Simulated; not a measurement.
# CH6FInSi: a short trajectory

Aim: follow CH6FInSi for 50 steps with a Nosé-Hoover thermostat (300 K) and see how far bonds stretch and how energy moves between motion and potential.

Program: an electronic-structure code, Gaussian basis. Level of theory: revPBE/def2-SVP. These are calculated values, not measurements.

## (1) The relaxed structure

The structure was relaxed beforehand with PBE0-D4 in a triple-zeta def2 set. In takes the def2 core potential; no spin-orbit term is included.

SMILES `FC[SiH2][InH2]`, 10 atoms, charge 0, spin multiplicity 1.

Atoms are counted from 1 here; the program's logs count them from 0.

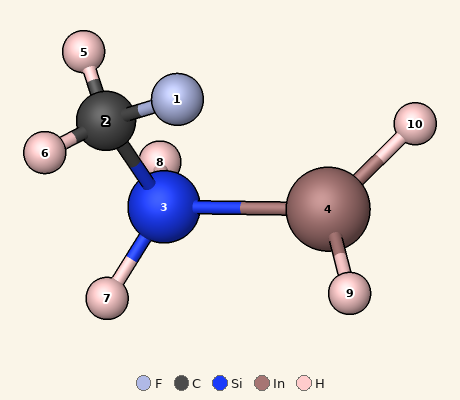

The geometry (fluorine light blue, carbon dark grey, silicon blue, indium brown, hydrogen pink); atoms are numbered from 1 in the order of the file.

## (2) Dynamics

in.yaml reads:

```yaml
crystal:
  periodic: [false, false, false]
  atoms:
    - {symbol: F, position_ang: [-1.598961, 0.365945, 0.334064]}
    - {symbol: C, position_ang: [-1.026722, -0.933337, 0.387464]}
    - {symbol: Si, position_ang: [0.822842, -0.761842, -0.088046]}
    - {symbol: In, position_ang: [0.660835, 1.784840, -0.423877]}
    - {symbol: H, position_ang: [-1.599595, -1.553985, -0.304359]}
    - {symbol: H, position_ang: [-1.183672, -1.300598, 1.403595]}
    - {symbol: H, position_ang: [1.667556, -1.270991, 1.028527]}
    - {symbol: H, position_ang: [1.105988, -1.610713, -1.279156]}
    - {symbol: H, position_ang: [0.924815, 2.851717, 0.907317]}
    - {symbol: H, position_ang: [0.226924, 2.428965, -1.965538]}
basis:
  gaussian: {orbitals: def2-SVP}
hamiltonian: {xc: {name: revPBE}}
md: {timestep: 2 fs, n_steps: 50, ensemble: nvt_nose_hoover, temperature: 300, initial_velocities: maxwell_boltzmann, seed: 408}
```

Launch:

```
$ dft run in.yaml --threads 4 --pin off --events-out ev --progress --plain --max-ram 10444MiB
```

Output (excerpt; [...] marks lines left out):

```text
Functional definition: revPBE
  name "revPBE"
  cite "Zhang & Yang, Phys. Rev. Lett. 80, 890 (1998) doi:10.1103/PhysRevLett.80.890"
  cite "Perdew, Burke & Ernzerhof, Phys. Rev. Lett. 77, 3865 (1996) doi:10.1103/PhysRevLett.77.3865"
[...]
1166 factors; their error is unknown
[...]
mean field -16895.00001693 eV, -620.8797987800 hartree, gradient 2.7e-5 eV, S^2 0.000000; 0 other end points of the search recorded, 0 dependent functions left out
[...]
reference -16895.00008072 eV, -620.8798011241 hartree; 28, 28 occupied and 74, 74 virtual orbitals, 1166 factors
md step     0: t =     0.00 fs  T =   300.0 K  F+E_penalty+E_count = -16895.00001693 eV  E_kin = 0.310224 eV  conserved = -16894.68979294 eV  (26 SCF iters)
[...]
md step    12: t =    24.00 fs  T =   205.4 K  F+E_penalty+E_count = -16894.89407941 eV  E_kin = 0.212437 eV  conserved = -16894.68546635 eV  (29 SCF iters)
[...]
md step    24: t =    48.00 fs  T =   193.2 K  F+E_penalty+E_count = -16894.87028459 eV  E_kin = 0.199752 eV  conserved = -16894.68551065 eV  (29 SCF iters)
[...]
md step    36: t =    72.00 fs  T =   251.9 K  F+E_penalty+E_count = -16894.90836042 eV  E_kin = 0.260470 eV  conserved = -16894.68706301 eV  (28 SCF iters)
[...]
md step    48: t =    96.00 fs  T =   231.0 K  F+E_penalty+E_count = -16894.84696111 eV  E_kin = 0.238897 eV  conserved = -16894.68481591 eV  (28 SCF iters)
[...]
md step    49: t =    98.00 fs  T =   230.0 K  F+E_penalty+E_count = -16894.84060429 eV  E_kin = 0.237818 eV  conserved = -16894.68330741 eV  (28 SCF iters)
[...]
md step    50: t =   100.00 fs  T =   217.2 K  F+E_penalty+E_count = -16894.82042473 eV  E_kin = 0.224600 eV  conserved = -16894.68002361 eV  (26 SCF iters)
Total energy: -16894.82048671 eV, -620.8732011660 hartree
Atom 0 at    -1.792546     0.165870     0.254684 Å, force    -0.384399     0.581214    -0.043744 eV/Å
Atom 1 at    -1.051408    -0.965470     0.606849 Å, force     0.530363    -1.107513     0.084173 eV/Å
Atom 2 at     0.788805    -0.734117    -0.160554 Å, force    -0.731336    -0.847795     0.689496 eV/Å
Atom 3 at     0.702907     1.813715    -0.419500 Å, force    -0.117939     0.175377    -1.267138 eV/Å
Atom 4 at    -1.576986    -1.881605     0.163498 Å, force     0.440617     0.704079     0.401042 eV/Å
Atom 5 at    -1.046657    -1.079887     1.737610 Å, force    -0.008065     0.122286    -0.675319 eV/Å
Atom 6 at     1.774765    -1.177284     0.944257 Å, force    -0.204429    -0.111387    -0.594055 eV/Å
Atom 7 at     0.735700    -1.648195    -1.399368 Å, force     0.430578     0.324313     0.379825 eV/Å
Atom 8 at     0.864137     2.938302     0.842695 Å, force     0.029964     0.332483     0.541755 eV/Å
Atom 9 at     0.489884     2.485327    -2.094665 Å, force     0.014647    -0.173058     0.483967 eV/Å
Dipole moment:     0.138537    -0.251579     0.155042 e Å
```

Wall time 49 s (4 threads of Arm Neoverse V2, shared host).

## (3) The trajectory

One row in 4; energies are counted from the first frame:

| time (fs) | T (K) | potential (meV) | conserved (meV) | In4–H10 (Å) |
| --- | --- | --- | --- | --- |
| 0.0 | 300 | 0.0 | 0.00 | 1.726 |
| 8.0 | 152 | 157.8 | 5.05 | 1.848 |
| 16.0 | 180 | 132.2 | 6.34 | 1.656 |
| 24.0 | 205 | 105.9 | 4.33 | 1.854 |
| 32.0 | 173 | 139.1 | 1.33 | 1.722 |
| 40.0 | 179 | 135.4 | 0.42 | 1.759 |
| 48.0 | 193 | 129.7 | 4.28 | 1.828 |
| 56.0 | 187 | 144.4 | 5.26 | 1.661 |
| 64.0 | 139 | 202.8 | 6.71 | 1.863 |
| 72.0 | 252 | 91.7 | 2.73 | 1.688 |
| 80.0 | 184 | 177.5 | 6.29 | 1.797 |
| 88.0 | 223 | 148.7 | 7.31 | 1.807 |
| 96.0 | 231 | 153.1 | 4.98 | 1.688 |

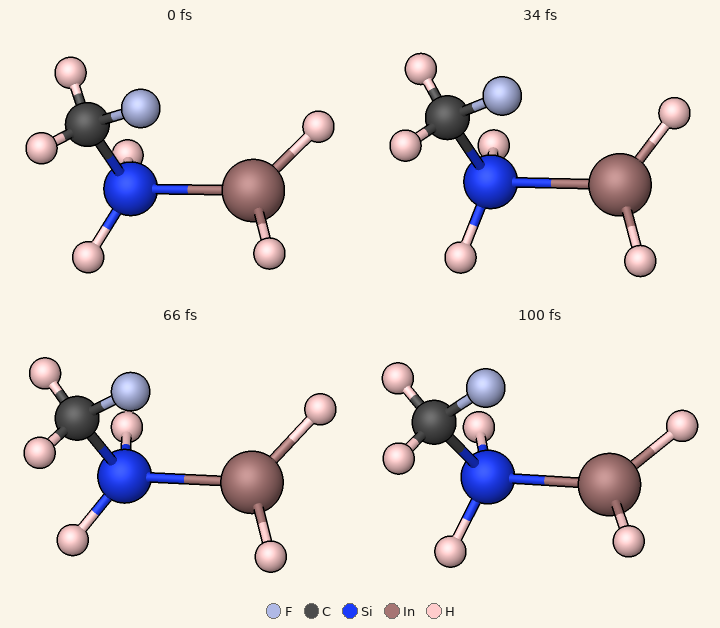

Four frames; sticks are those of the first frame.

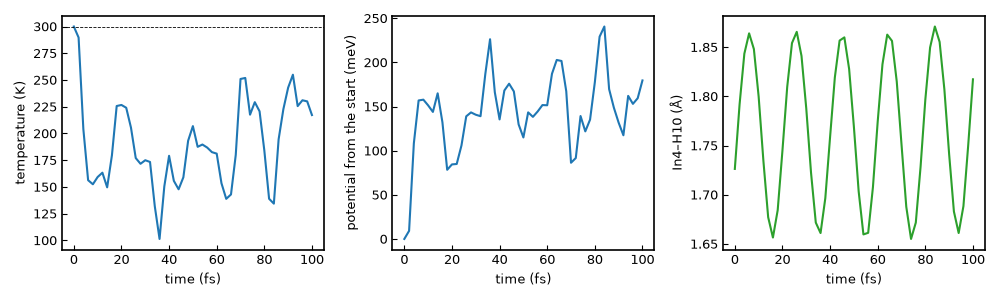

Temperature (the set value dashed), potential energy and the bond that swings most.

Positions (Å) and forces (eV/Å) at 100.0 fs:

```xyz
10

F    -1.793    0.166    0.255   -0.384    0.581   -0.044
C    -1.051   -0.965    0.607    0.530   -1.108    0.084
Si    0.789   -0.734   -0.161   -0.731   -0.848    0.689
In    0.703    1.814   -0.419   -0.118    0.175   -1.267
H    -1.577   -1.882    0.163    0.441    0.704    0.401
H    -1.047   -1.080    1.738   -0.008    0.122   -0.675
H     1.775   -1.177    0.944   -0.204   -0.111   -0.594
H     0.736   -1.648   -1.399    0.431    0.324    0.380
H     0.864    2.938    0.843    0.030    0.332    0.542
H     0.490    2.485   -2.095    0.015   -0.173    0.484
```

## (4) Summary of results

| quantity | value |
| --- | --- |
| length | 50 steps of 2.0 fs |
| temperature, first and last frame | 300, 217 K |
| temperature, second half | mean 200 K, from 134 to 255 K |
| swing of the potential | 241 meV |
| largest change of the conserved energy | 13.71 meV |
| range of In4–H10 | 1.655 to 1.871 Å |

What this shows: From 300 K at the start the temperature swings between 101 and 300 K: with 10 atoms it has no steady value yet; energy flows between kinetic and potential parts, and any thermostat adds or takes heat. The conserved energy moves by 13.71 meV, 5.7 % of the potential's swing. In4–H10 swings most, by 0.22 Å; no bond breaks. A run of 100 fs gives no averages.
